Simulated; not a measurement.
# FeS2 (Marcasite): how G0W0 depends on its starting point

One-shot GW is not self-consistent; how far does the start matter for FeS2 (Marcasite)?

Method: G0W0 on several functionals, plane waves, PAW.

In doubt: one-shot GW on d or f shells is unsure, so the values of those runs are not to be relied on.

## 1. The starting structure

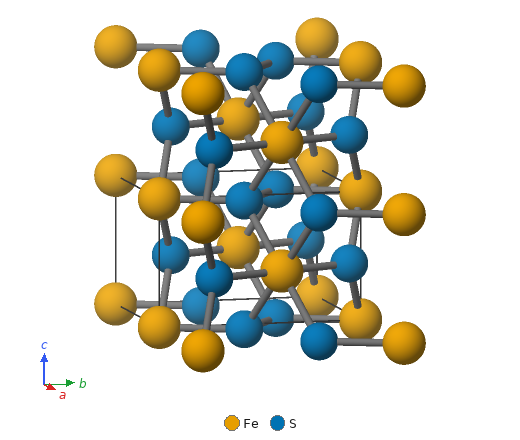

The cell as given, slightly off an axis (iron orange, sulfur blue). 2×1×2 cells are drawn. Some periodic images of atoms are drawn too.

Structure file:

```cif
data_structure
_symmetry_space_group_name_H-M 'P 1'
_symmetry_Int_Tables_number 1
_cell_length_a 4.4446
_cell_length_b 5.4246
_cell_length_c 3.3864
_cell_angle_alpha 90.000
_cell_angle_beta 90.000
_cell_angle_gamma 90.000
_cell_volume 81.65
loop_
_atom_site_label
_atom_site_type_symbol
_atom_site_fract_x
_atom_site_fract_y
_atom_site_fract_z
_atom_site_occupancy
Fe1 Fe 0.00000 0.00000 0.00000 1
Fe2 Fe 0.50000 0.50000 0.50000 1
S3 S 0.20040 0.37870 0.00000 1
S4 S 0.79960 0.62130 0.00000 1
S5 S 0.70040 0.12130 0.50000 1
S6 S 0.29960 0.87870 0.50000 1
```

The cell and positions come from the Crystallography Open Database and are kept as given unless a step says otherwise. The default PAW set here is soft_2. Its files were made with PBE.

## 2. G0W0 on LDA

Now the one-shot GW correction: screening in the RPA, then the self-energy of the levels asked for.

This step: G0W0 on LDA, plane waves, PAW.

input.yaml reads:

```yaml
crystal:
  lattice:
    - [4.4446, 0.0, 0.0]
    - [0.0, 5.4246, 0.0]
    - [0.0, 0.0, 3.3864]
  atoms:
    - { symbol: Fe, position: [0.0, 0.0, 0.0] }
    - { symbol: Fe, position: [0.5, 0.5, 0.5] }
    - { symbol: S, position: [0.2004, 0.3787, 0.0] }
    - { symbol: S, position: [0.7996, 0.6213, 0.0] }
    - { symbol: S, position: [0.7004, 0.1213, 0.5] }
    - { symbol: S, position: [0.2996, 0.8787, 0.5] }
kpoints:
  mp_grid: { grid: [4, 4, 4] }
hamiltonian:
  xc: lda
scf:
  occupations: { method: fixed }
gw:
  n_empty_bands: 243
  ecut_chi: 120
  qp_bands: [v2, c2]
  qp_kpoints: band_edges
  screening: { model: contour_deformation }
```

Run with:

```bash
> dft run input.yaml --threads 3 --pin off --max-ram 92160MiB --backend cuda --events-out ev --progress --plain --runs-dir out --devices 1 --max-vram 13GiB
```

Numbers of over 12 decimals in the logs are rounded to 6 here.

What it wrote:

```text
GPUs: using 1 of 1 available (devices: 1).
Engine: dft, x86_64-unknown-linux-gnu
Pseudopotentials: kind: paw
Pseudopotential: Fe, paw, valence charge 16, recommended cutoff 420 eV (normal), Fe.paw
Pseudopotential: S, paw, valence charge 6, recommended cutoff 420 eV (normal), S.paw
Functional definition: SPW92
  exchange = slater_x
  correlation = pw_c
device memory: the entry about to start is reckoned to put 1.1 GiB on a device that reports 37.4 GiB free (of which the cap on the GPU budget leaves the run 13.0 GiB)
GPU FFT provider: cuFFT
GPU libraries: cuBLAS 13.8.2, cuFFT 12.4.0, cuSOLVER 12.3.4
Crystal: 6 atoms, lattice volume = 81.647 Å³
Basis set: ecut = 420 eV, 1607 PW (Γ)
Bands: 34, of which v1, the nominal top of the filled ones, is band 28 counted from 1 (27 counted from 0)
Symmetry: 8 space group operations
Space group: Pnnm (ITA 58), of the structure as read, at distance tolerance 4.3e-5 Å
k-points: 27 of 64
Non-local potential: Fe, projectors of the file, l = 0: 3, l = 1: 2, l = 2: 3, l = 3: 1
Non-local potential: S, projectors of the file, l = 0: 2, l = 1: 2, l = 2: 2
PAW form: soft (Blöchl's): semilocal exchange-correlation on the pseudo side does not see the compensation charge
PAW frozen core: Fe, regenerated for the run's functional, and the local potential with it (the file was generated under x = pbe(κ = 0.804, μ = 0.219515), c = pbe(β = 0.066725))
PAW frozen core: S, regenerated for the run's functional, and the local potential with it (the file was generated under x = pbe(κ = 0.804, μ = 0.219515), c = pbe(β = 0.066725))
PAW one-centre angular grid: Fe, 590 points (default); XC on 64 Gauss nodes
PAW one-centre angular grid: S, 110 points (default); XC on 64 Gauss nodes
Initial density: superposition of atomic densities (neutral atoms: chi_scale 0, normalization atom), corrected by the library's trained network
Initial wavefunctions: pseudopotential atomic-orbital guess
GPU buffer pool allocated for 28800 grid points (all kernels)
GPU transforms: local potential and band sums: pruned to the plane-wave sphere, on 30×40×24
Functional: x = slater, c = lda
SCF iter   1: F=—  HF=-12322.599558 eV  |F-HF|=—  |Δ(HF+E_count)|=         —  Δρ=1.06e-2  dr2=5.10e-2  ethr=1.77e-3  ⟨swp⟩=4.7  Hψ=3231  notcnv=0  defer=94
preconditioner: auto → Resta (q_TF=auto, 2.562 Å⁻¹)  ε∞=13.3  [insulator: Δε(μ)=0.747 eV  Ē_g=7.396 eV  n_scr=20 (ndim 8)  ℏωp=26.0 eV  f_vac=0.000  ε∞_Penn≈13.3]
SCF iter   2: F=—  HF=-12322.589989 eV  |F-HF|=—  |Δ(HF+E_count)|=   9.57e-3  Δρ=8.84e-3  dr2=2.80e-2  ethr=9.11e-5  ⟨swp⟩=2.0  Hψ=1220  notcnv=0  defer=108
SCF iter   3: F=—  HF=-12322.596646 eV  |F-HF|=—  |Δ(HF+E_count)|=   6.66e-3  Δρ=1.15e-2  dr2=1.10e-1  ethr=5.01e-5  ⟨swp⟩=2.9  Hψ=1693  notcnv=0  defer=103  recentre
SCF iter   4: F=—  HF=-12322.585321 eV  |F-HF|=—  |Δ(HF+E_count)|=   1.13e-2  Δρ=2.78e-3  dr2=2.35e-3  ethr=5.01e-5  ⟨swp⟩=2.4  Hψ=1312  notcnv=0  defer=99
SCF iter   5: F=—  HF=-12322.584661 eV  |F-HF|=—  |Δ(HF+E_count)|=   6.59e-4  Δρ=3.90e-4  dr2=9.31e-5  ethr=4.19e-6  ⟨swp⟩=3.0  Hψ=1825  notcnv=0  defer=105
SCF iter   6: F=—  HF=-12322.584652 eV  |F-HF|=—  |Δ(HF+E_count)|=   9.40e-6  Δρ=1.72e-4  dr2=1.95e-5  ethr=1.66e-7  ⟨swp⟩=2.1  Hψ=1180  notcnv=0  defer=55
SCF iter   7: F=—  HF=-12322.584652 eV  |F-HF|=—  |Δ(HF+E_count)|=   1.79e-7  Δρ=8.76e-5  dr2=5.17e-6  ethr=3.48e-8  ⟨swp⟩=1.0  Hψ=864  notcnv=0  defer=55
SCF iter   8: F=—  HF=-12322.584651 eV  |F-HF|=—  |Δ(HF+E_count)|=   5.39e-7  Δρ=1.27e-5  dr2=1.53e-7  ethr=9.24e-9  ⟨swp⟩=2.0  Hψ=1110  notcnv=0  defer=55
SCF iter   9: F=-12322.584651 eV  HF=-12322.584651 eV  |F-HF|=3.25e-8  |Δ(HF+E_count)|=   9.67e-9  Δρ=6.27e-6  dr2=3.45e-8  ethr=1.79e-10  ⟨swp⟩=7.9  Hψ=3026  notcnv=0
SCF 1 converged in 9 iterations: F = -12322.584651 eV  dr2 = 3.45e-8
  greatest PAW one-centre occupation: 1.001 electrons in one spin orbital (limit 2), on the Fe atom at site 1 (counted from 0), in its partial waves of l = 1
device memory: the entry about to start is reckoned to put 1.1 GiB (of the 1.2 GiB reckoned in all, the device holds 0.1 GiB already) on a device that reports 29.3 GiB free (of which the cap on the GPU budget leaves the run 12.9 GiB)
NSCF: frozen V_eff on 27 k-points, pencils in batches of 32, up to order 136
the band table was solved once the SCF had ended and its energy, with any forces and stress, was formed, with the checks that follow a solve (3811 applications of the Hamiltonian). They found nothing against the state; the energy, forces and stress were not computed again (output.eigenvalues in the input reference)
device memory: the entry about to start is reckoned to put 4.2 GiB on a device that reports 26.5 GiB free (of which the cap on the GPU budget leaves the run 13.0 GiB)
NSCF: frozen V_eff on 27 k-points
G₀W₀ screening: q 1/27
[... further progress lines ...]
SCF converged after 9 iterations
Free energy (F): -12322.584651 eV
Harris-Foulkes:  -12322.584651 eV  (|F-HF|=3.25e-8)
Internal energy: -12322.584651 eV  (E = F + TS)
E sigma→0 (E₀):  -12322.584651 eV
Fermi energy:    12.242932 eV
--- Per-component energies (eV) ---
  E_band       = -499.037483
  E_kinetic    = 1147.066787
  E_local      = -6180.462438  (includes V_loc(G=0)·N_el)
  E_nonlocal   = 553.388365
  E_hartree    = 2627.785740
  E_xc         = -625.597336
  E_vxc        = -662.560385  (∫ρ·V_xc dr)
  E_paw        = -4881.946535  (= ΣΔE_a)
  E_vpaw       = -612.060629  (= ΣTr[D̂ρ^β])
  E_aug_tail   = 0.001632  (compensation charges beyond the density's cutoff)
  E_ewald      = -4964.236727
  E_core_change = 1.415861  (= ΣΔE_core)
  E_smearing   = -0.000000  (= −TS)
  E_closure    = -0.000000  (closes the sum)
  Σ components = -12322.584651   (vs F -12322.584651, Δ=0.00e0)
--- Band table (eV; the first three rows and the last of 27) ---
  k-point 0: bands = [... 24 lower, 11.2589, 11.4916, 11.5237, 11.6749, 13.4454, 13.6094, 15.0057, 15.2667, ... 2 higher]
  k-point 1: bands = [... 24 lower, 11.2827, 11.2940, 12.0787, 12.2008, 13.7383, 13.8297, 13.9177, 14.6325, ... 2 higher]
  k-point 2: bands = [... 24 lower, 11.3219, 11.3219, 11.8742, 11.8742, 13.5845, 13.5845, 13.8278, 13.8278, ... 2 higher]
  k-point 26: bands = [... 24 lower, 11.6279, 11.6279, 11.9279, 11.9279, 13.8821, 13.8821, 14.2202, 14.2202, ... 2 higher]
--- G₀W₀: contour deformation, 8 samples at zero and on the imaginary axis and 1 off it, 64 q-points, 243 empty bands' worth ---
  eigenvalues of the whole cell's RPA ε∞ on this k-mesh (on a slab, of 1 + 4πα/V) = 21.0425, 21.3874, 22.7666; static W/v taken at q = 0 is 0.046150
  bands read: the sum over 271 bands ends inside a degenerate multiplet in 18 slots, whose members it reads at an even weight; the widest, k=2: bands 271 to 272 (counted from 1) at 1/2 each
  gw.qp_kpoints: band_edges: 27 of 27 stored k-points solved, in 2 passes; an edge of the gap read off the rows below is read off those points alone
  `?` marks the rows in doubt; gw_qp.tsv's column doubts and the gw_qp event give each row's grounds
    ik  band        ε_KS         Σx   Σc(E_QP)       V_xc       Z   E_QP_lin       E_QP  E_QP is
     0    27     11.5237   -33.5874     4.9744   -29.5255  0.6359    12.4092    12.4362  root
     0    28     11.6749   -30.3657     2.7241   -28.5561  0.6589    12.5703    12.5894  root
     0    29     13.4454   -11.6525    -3.8089   -15.7838  0.7504    13.7699    13.7678  root
     0    30     13.6094   -25.9062    -3.6205   -30.5506  0.6676    14.7052    14.6334  root
     1    27     12.0787   -33.2015     5.0441   -28.9533  0.6540    12.8582    12.8747  root
     1    28     12.2008   -33.1800     5.2832   -28.6444  0.6563    12.9334    12.9483  root
     1    29     13.7383   -24.1636    -4.1982   -29.3488  0.6700    14.7789    14.7253  root
     1    30     13.8297   -21.9561    -4.4074   -27.2638  0.6752    14.7671    14.7300  root
     2    27     11.8742   -35.2333     6.2004   -29.8958  0.6318    12.7106    12.7372  root
     2    28     11.8742   -35.2333     6.2004   -29.8958  0.6318    12.7106    12.7372  root
     2    29     13.5845   -22.2715    -5.6661   -28.9607  0.6681    14.6893    14.6077  root
     2    30     13.5845   -22.2715    -5.6661   -28.9607  0.6681    14.6893    14.6077  root
     3    27     11.6709   -33.2900     4.8331   -29.3397  0.6437    12.5312    12.5538  root
     3    28     11.7021   -29.6144     3.9624   -26.3254  0.6666    12.3633    12.3755  root
     3    29     13.3740   -14.6115    -3.4118   -18.5084  0.7357    13.8639    13.8591  root
     3    30     13.4409   -24.5708    -3.5652   -29.1355  0.6777    14.4925    14.4404  root
     4    27     12.0058   -33.0984     5.4638   -28.3914  0.6509    12.7454    12.7626  root
     4    28     12.1836   -32.6887     5.0250   -28.4089  0.6581    12.9144    12.9289  root
     4    29     13.5967   -21.7058    -4.5469   -27.1989  0.6827    14.5852    14.5430  root
     4    30     13.7937   -20.6705    -5.0022   -26.5779  0.6817    14.7371    14.6989  root
     5    27     11.8926   -35.5010     6.3047   -30.0618  0.6313    12.7317    12.7582  root
     5    28     11.8926   -35.5010     6.3047   -30.0618  0.6313    12.7317    12.7582  root
     5    29     13.2378   -23.8763    -4.7923   -29.7937  0.6716    14.3888    14.3628  root
     5    30     13.2378   -23.8763    -4.7923   -29.7937  0.6716    14.3888    14.3628  root
[...]
20    29     13.6824   -25.1263    -4.2374   -30.4425  0.6626    14.7940    14.7612  root ?
    20    30     13.6824   -25.1263    -4.2374   -30.4425  0.6626    14.7940    14.7612  root ?
[...]
25    27     11.7251   -32.8207     5.2098   -28.4169  0.6402    12.5081    12.5312  root
    25    28     11.7251   -32.8207     5.2098   -28.4169  0.6402    12.5081    12.5312  root
    25    29     13.8522   -21.9117    -3.8407   -26.6241  0.6838    14.7552    14.7240  root
    25    30     13.8522   -21.9117    -3.8407   -26.6241  0.6838    14.7552    14.7240  root
    26    27     11.9279   -35.9080     6.4893   -30.2851  0.6312    12.7682    12.7943  root
    26    28     11.9279   -35.9080     6.4893   -30.2851  0.6312    12.7682    12.7943  root
    26    29     13.8821   -15.6296    -3.8244   -20.0369  0.7207    14.4748    14.4651  root
    26    30     13.8821   -15.6296    -3.8244   -20.0369  0.7207    14.4748    14.4651  root
```

The job ended after 45 s (1 × NVIDIA H100 80GB HBM3 (shared by 6 runs) with 3 threads of AMD EPYC 7R13 (Zen 3), shared host; peak memory 1.6 GiB).

This step gave:

* bands summed: 271
* RPA ε∞ on this mesh (eigenvalues): 21.04, 21.39, 22.77
* plane waves in the screening matrix: 225
* q-points in the mesh: 64
* G0W0 gap on the mesh: 0.7872 eV
* k of the valence top: 0.25, 0, 0.25
* k of the conduction bottom: 0, 0, 0
* starting gap on the mesh: 0.7383 eV
* Z at the valence top: 0.6604
* Z at the conduction bottom: 0.7504
* least direct G0W0 gap on the computed points: 1.178 eV

The gap on the mesh goes from 0.74 eV to 0.79 eV, a correction of +0.05 eV, though a band edge has moved to another state.

[end of part 1 of 2]

[Paths, hosts, dates, memory and timing lines, banners, echoed tables and standing remarks are left out of the program output.]

[Logs are printed without paths, hosts, clocks, repeated set-up lines and the standing remarks that a program may print on its own settings, such as how far it seeks lower states.]

[Runs of the session that timed out or met a known fault of the program may be left out.]

[Cells called generated may have been cut or substituted from an entry of the Crystallography Open Database or the Materials Project.]

[Hosts, paths, dates, database ids (printed as entryN), source tags and the programs' standing remarks are cut or masked in the printed files.]
